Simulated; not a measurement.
# Quasiparticle gap of LiBH4 (P6_3mc)

Wanted: the gap of LiBH4 (P6_3mc) with a many-body correction, and the time that it takes.

Method: PBE, then G0W0 on it, plane waves, PAW.

## 1. The starting structure

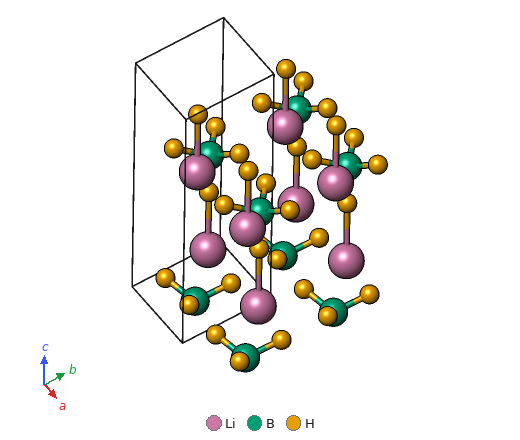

The cell as given, slightly off an axis (lithium pink, boron teal, hydrogen orange). 2×2×1 cells are drawn.

The cell and positions are those that the Materials Project relaxed with its own functionals (PBE, PBE+U or r2SCAN), kept fixed. The default PAW set here is soft_2. Its files were made with PBE.

## 2. Bands along the symmetry lines

Levels along a band path and on the mesh show where this functional puts the band edges.

This step: DFT, PBE, plane waves, PAW.

Input file input.yaml:

```yaml
crystal:
  lattice:
    - [4.2027826574, 0.0, 0.0]
    - [-2.1013913287, 3.6397165479, 0.0]
    - [0.0, 0.0, 7.42011763]
  atoms:
    - { symbol: Li, position: [0.33333333, 0.66666667, 0.11395377] }
    - { symbol: Li, position: [0.66666667, 0.33333333, 0.61395377] }
    - { symbol: B, position: [0.33333333, 0.66666667, 0.53559728] }
    - { symbol: B, position: [0.66666667, 0.33333333, 0.03559728] }
    - { symbol: H, position: [0.33333333, 0.66666667, 0.3712784] }
    - { symbol: H, position: [0.66666667, 0.33333333, 0.8712784] }
    - { symbol: H, position: [0.17516141, 0.35032282, 0.59138218] }
    - { symbol: H, position: [0.64967718, 0.82483859, 0.59138218] }
    - { symbol: H, position: [0.17516141, 0.82483859, 0.59138218] }
    - { symbol: H, position: [0.82483859, 0.64967718, 0.09138218] }
    - { symbol: H, position: [0.35032282, 0.17516141, 0.09138218] }
    - { symbol: H, position: [0.82483859, 0.17516141, 0.09138218] }
kpoints:
  mp_grid: { grid: [6, 6, 4] }
  band_path:
    path:
      - [[0.0, 0.0, 0.0], [0.4999999999996, 4.759106965887e-13, 0.0], [0.3333333333331, 0.333333333334, 0.0], [0.0, 0.0, 0.0], [0.0, 0.0, 0.5], [0.4999999999996, 4.759106965887e-13, 0.5], [0.3333333333331, 0.333333333334, 0.5], [0.0, 0.0, 0.5]]
      - [[0.4999999999996, 4.759106965887e-13, 0.5], [0.4999999999996, 4.759106965887e-13, 0.0]]
      - [[0.3333333333331, 0.333333333334, 0.5], [0.3333333333331, 0.333333333334, 0.0]]
    npoints: 10
hamiltonian:
  xc: pbe
scf:
  occupations: { method: fermi_dirac, width: 0.02 }
  n_extra_bands: 8
output:
  forces: true
  stress: true
  eigenvalues: true
  write_density: true
  write_potential: true
  elf: true
  volumetric_format: npy
```

Started as:

```bash
> dft run input.yaml --threads 3 --pin off --max-ram 64512MiB --backend cuda --events-out ev --progress --plain --runs-dir out --devices 1 --max-vram 24GiB  # rebuilt from the run's record
```

Numbers of over 12 decimals in the logs are rounded to 6 here.

What it wrote:

```text
scf.n_extra_bands = 8 over 10 filled bands (N_el = 20.0): the run solves 18 bands
GPUs: using 1 of 1 available (devices: 1).
Engine: dft, x86_64-unknown-linux-gnu
Pseudopotentials: kind: paw
Pseudopotential: Li, paw, valence charge 3, recommended cutoff 420 eV (normal), Li.paw
Pseudopotential: B, paw, valence charge 3, recommended cutoff 420 eV (normal), B.paw
Pseudopotential: H, paw, valence charge 1, recommended cutoff 420 eV (normal), H.paw
Functional definition: PBE
  parameter kappa = 0.804
  parameter beta = 0.066725
  exchange = pbe_x(kappa = kappa, mu = beta*pi^2/3)
  correlation = pbe_c(beta = beta)
device memory: the entry about to start is reckoned to put 1.1 GiB on a device that reports 76.9 GiB free (of which the cap on the GPU budget leaves the run 24.0 GiB)
GPU FFT provider: cuFFT
GPU libraries: cuBLAS 13.8.2, cuFFT 12.4.0, cuSOLVER 12.3.4
Crystal: 12 atoms, lattice volume = 113.505 Å³
Basis set: ecut = 420 eV, 2191 PW (Γ), exchange–correlation on 60×60×100 points (8 copies of the dense FFT grid, shifted against one another)
Bands: 18, of which v1, the nominal top of the filled ones, is band 10 counted from 1 (9 counted from 0)
Symmetry: 12 space group operations
Space group: P63mc (ITA 186), of the structure as read, at distance tolerance 4.8e-5 Å
k-points: 21 of 144 (time reversal used)
Non-local potential: Li, projectors of the file, l = 0: 3, l = 1: 2, l = 2: 1
Non-local potential: B, projectors of the file, l = 0: 2, l = 1: 2, l = 2: 1
Non-local potential: H, projectors of the file, l = 0: 2, l = 1: 1
PAW form: soft (Blöchl's): semilocal exchange-correlation on the pseudo side does not see the compensation charge
PAW one-centre angular grid: Li, 110 points (default); XC on 64 Gauss nodes
PAW one-centre angular grid: B, 110 points (default); XC on 64 Gauss nodes
PAW one-centre angular grid: H, 110 points (default); XC on 64 Gauss nodes
Initial density: superposition of atomic densities (neutral atoms: chi_scale 0, normalization atom), corrected by the library's trained network
Initial wavefunctions: pseudopotential atomic-orbital guess
GPU buffer pool allocated for 45000 grid points (all kernels)
GPU transforms: local potential and band sums: pruned to the plane-wave sphere, on 30×30×50
Functional: x = pbe(κ = 0.804, μ = 0.219515), c = pbe(β = 0.066725)
SCF iter   1: F=—  HF=-851.887178 eV  |F-HF|=—  |Δ(HF+E_count)|=         —  Δρ=1.71e-3  dr2=3.24e-3  ethr=1.77e-3  ⟨swp⟩=7.3  Hψ=2434  notcnv=0
preconditioner: auto → Resta (q_TF=auto, 2.043 Å⁻¹)  ε∞=2.6  [insulator: Δε(μ)=6.797 eV  Ē_g=11.149 eV  σ=0.020 eV  W_gap=1.00  n_scr=22 (ndim 8)  ℏωp=13.9 eV  f_vac=0.091  D(μ)=0.00/eV (n_scr^D=0)  ε∞_Penn≈2.6]
SCF iter   2: F=—  HF=-851.887620 eV  |F-HF|=—  |Δ(HF+E_count)|=   4.42e-4  Δρ=1.00e-3  dr2=1.04e-3  ethr=1.62e-5  ⟨swp⟩=2.7  Hψ=738  notcnv=0  defer=84
SCF iter   3: F=—  HF=-851.888683 eV  |F-HF|=—  |Δ(HF+E_count)|=   1.06e-3  Δρ=1.25e-4  dr2=2.03e-5  ethr=5.19e-6  ⟨swp⟩=2.0  Hψ=547  notcnv=0  defer=84
SCF iter   4: F=—  HF=-851.888778 eV  |F-HF|=—  |Δ(HF+E_count)|=   9.44e-5  Δρ=4.27e-5  dr2=2.18e-6  ethr=1.01e-7  ⟨swp⟩=2.0  Hψ=629  notcnv=0  defer=84
iter 5 did not close the SCF: its close was put off for the readings that it lacked (scf_convergence_deferred on its scf_iter line)
SCF iter   5: F=-851.888784 eV  HF=-851.888784 eV  |F-HF|=1.29e-8  |Δ(HF+E_count)|=   6.27e-6  Δρ=8.10e-6  dr2=8.78e-8  ethr=1.09e-8  ⟨swp⟩=2.0  Hψ=437  notcnv=0  defer=84
SCF iter   6: F=-851.888784 eV  HF=-851.888784 eV  |F-HF|=1.06e-8  |Δ(HF+E_count)|=   3.35e-8  Δρ=1.71e-6  dr2=4.73e-9  ethr=4.39e-10  ⟨swp⟩=9.0  Hψ=2343  notcnv=0
SCF 1 converged in 6 iterations: F = -851.888784 eV  dr2 = 4.73e-9
  greatest PAW one-centre occupation: 1.000 electrons in one spin orbital (limit 2), on the Li atom at site 1 (counted from 0), in its partial waves of l = 0
device memory: the entry about to start is reckoned to put 2.5 GiB on a device that reports 75.2 GiB free (of which the cap on the GPU budget leaves the run 24.0 GiB)
NSCF: frozen V_eff on 93 k-points, pencils in batches of 32, up to order 80
SCF converged after 6 iterations
Free energy (F): -851.888784 eV
Harris-Foulkes:  -851.888784 eV  (|F-HF|=1.06e-8)
Internal energy: -851.888784 eV  (E = F + TS)
E sigma→0 (E₀):  -851.888784 eV
Fermi energy:    0.478719 eV
--- Per-component energies (eV) ---
  E_band       = -266.192475
  E_kinetic    = 254.360650
  E_local      = -623.585264  (includes V_loc(G=0)·N_el)
  E_nonlocal   = -30.702978
  E_hartree    = 184.313734
  E_xc         = -159.070148
  E_vxc        = -198.221146  (∫ρ·V_xc dr)
  E_paw        = -203.955828  (= ΣΔE_a)
  E_vpaw       = -36.661113  (= ΣTr[D̂ρ^β])
  E_aug_tail   = -0.010565  (compensation charges beyond the density's cutoff)
  E_ewald      = -273.238385
  E_smearing   = -0.000000  (= −TS)
  E_closure    = 0.000000  (closes the sum)
  Σ components = -851.888784   (vs F -851.888784, Δ=0.00e0)
--- Forces (eV/Å), atoms counted from 1 ---
  atom   1  Li     0.00000000    -0.00000000     0.00331091
  atom   2  Li     0.00000000     0.00000000     0.00331091
  atom   3  B      0.00000000     0.00000000     0.00391071
  atom   4  B      0.00000000    -0.00000000     0.00391071
  atom   5  H      0.00000000     0.00000000     0.00027625
  atom   6  H      0.00000000    -0.00000000     0.00027625
  atom   7  H      0.00000000     0.00547811    -0.00251599
  atom   8  H     -0.00474418    -0.00273906    -0.00251599
  atom   9  H      0.00474418    -0.00273906    -0.00251599
  atom  10  H      0.00000000    -0.00547811    -0.00251599
  atom  11  H      0.00474418     0.00273906    -0.00251599
  atom  12  H     -0.00474418     0.00273906    -0.00251599
  max |Σ_I F_I| component: 1.00e-4 eV/Å
--- Stress (GPa, compression-positive) ---
       -0.153941      -0.000000       0.000000
        0.000000      -0.153941       0.000000
        0.000000       0.000000      -0.024729
  P = ⅓ Tr σ = -0.1109 GPa (-1.109 kbar)
--- Band table (eV; the first three rows and the last of 21) ---
  k-point 0: bands = [... 6 lower, -2.9469, -2.9469, -2.9247, -2.9247, 4.0045, 4.7128, 5.3721, 5.4455, ... 4 higher]
  k-point 1: bands = [... 6 lower, -2.9433, -2.9433, -2.9276, -2.9276, 4.2208, 4.6943, 5.3870, 5.4549, ... 4 higher]
  k-point 2: bands = [... 6 lower, -2.9352, -2.9352, -2.9352, -2.9352, 4.5719, 4.5719, 5.5106, 5.5106, ... 4 higher]
  k-point 20: bands = [... 6 lower, -4.0084, -4.0084, -3.2276, -3.2276, 4.8546, 4.8546, 5.6554, 5.6554, ... 4 higher]
```

Wall time 10 s (1 × NVIDIA H100 80GB HBM3 (shared by 3 runs) with 3 threads of AMD EPYC 7R13 (Zen 3), shared host); peak memory 0.97 GiB.

In the SCF lines HF is the Harris–Foulkes energy and dr2 the Hartree energy of the density residual, in eV; the loop may stop once dr2 is under the threshold and the program's other checks hold. Hψ counts applications of the Hamiltonian.

Numbers from this step:

| Quantity | Value |
| --- | --- |
| pressure | -0.1109 GPa |
| filled bands | 10 |
| gap | 6.798 eV |
| valence top at | Γ |
| conduction bottom at | k = (0.000, -0.500, 0.250) |
| least direct gap | 6.929 eV |

Over mesh and path the gap is 6.798 eV, from k = Γ to k = (0.000, -0.500, 0.250). The least direct gap found is 6.929 eV, at k = Γ.

The electronic bands at the labelled points (eV, zero at the top of the highest nominally filled band):

```tsv
point	band 7	band 8	band 9	band 10	band 11	band 12	band 13	band 14
Γ	-0.02	-0.02	0.00	0.00	6.93	7.64	8.30	8.37
M	-1.01	-0.59	-0.39	-0.37	6.83	7.31	8.44	9.59
K	-0.92	-0.92	-0.50	-0.50	7.56	8.35	8.35	9.36
Γ	-0.02	-0.02	0.00	0.00	6.93	7.64	8.30	8.37
A	-0.01	-0.01	-0.01	-0.01	7.50	7.50	8.44	8.44
L	-0.61	-0.61	-0.48	-0.48	6.98	6.98	8.51	8.51
H	-1.08	-1.08	-0.30	-0.30	7.78	7.78	8.58	8.58
A	-0.01	-0.01	-0.01	-0.01	7.50	7.50	8.44	8.44
jump to L	-0.61	-0.61	-0.48	-0.48	6.98	6.98	8.51	8.51
M	-1.01	-0.59	-0.39	-0.37	6.83	7.31	8.44	9.59
jump to H	-1.08	-1.08	-0.30	-0.30	7.78	7.78	8.58	8.58
K	-0.92	-0.92	-0.50	-0.50	7.56	8.35	8.35	9.36
```

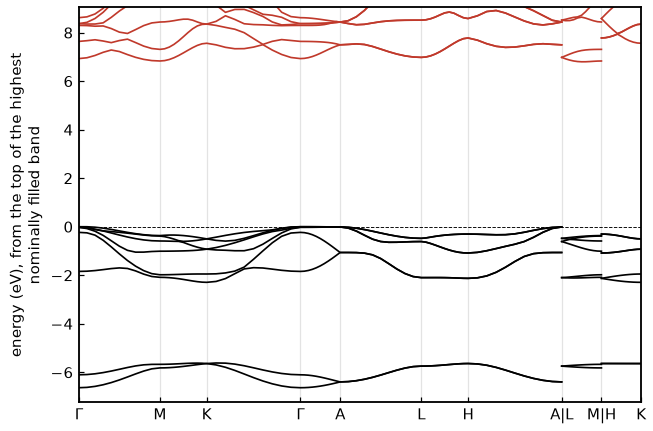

Electronic bands along the path; lines of filled and empty bands in two colours.

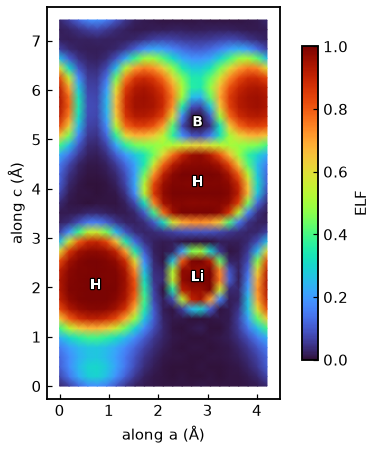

ELF in the ac plane at fractional y = 0.333, with atoms of Li and B and H within 0.2 Å of it. It is the smooth field of the valence electrons, not physical close to the nuclei. The map starts off the cell's origin, so that atoms lie inside it.

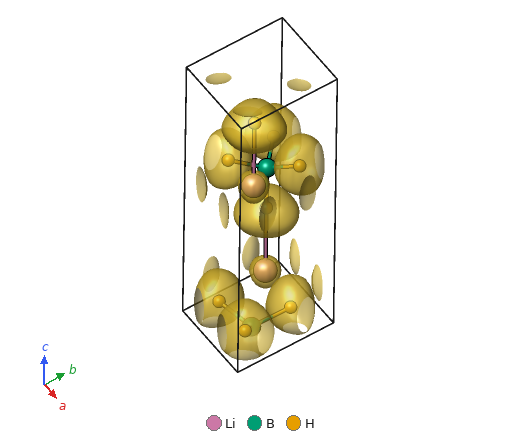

Surface of ELF = 0.85.

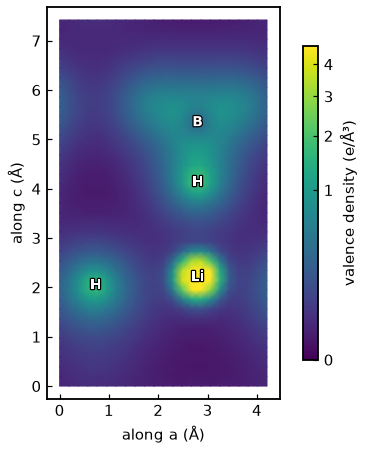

Valence density in the ac plane at fractional y = 0.333, with atoms of Li and B and H within 0.2 Å of it. It is the smooth field of the valence electrons, not physical close to the nuclei. The map starts off the cell's origin, so that atoms lie inside it. The colour scale is stretched toward low values.

[end of part 1 of 2]

[Paths, hosts, dates, memory and timing lines, banners, echoed tables and standing remarks are left out of the program output.]

[Logs are printed without paths, hosts, clocks, repeated set-up lines and the standing remarks that a program may print on its own settings, such as how far it seeks lower states.]

[Runs of the session that timed out or met a known fault of the program may be left out.]

[Cells called generated may have been cut or substituted from an entry of the Crystallography Open Database or the Materials Project.]

[Hosts, paths, dates, database ids (printed as entryN), source tags and the programs' standing remarks are cut or masked in the printed files.]

[Where an RPA ε∞ is given, it is that of the G0W0 mesh and is not shown converged in it. Names of k-points follow the symmetry that the program found, which can be lower than the space group named. Band edges on a path are those of the sampled points; other points can move an edge, and change direct to indirect where valleys lie close.]

[Hybrid gaps are those of their k-mesh and are not shown converged in it.]
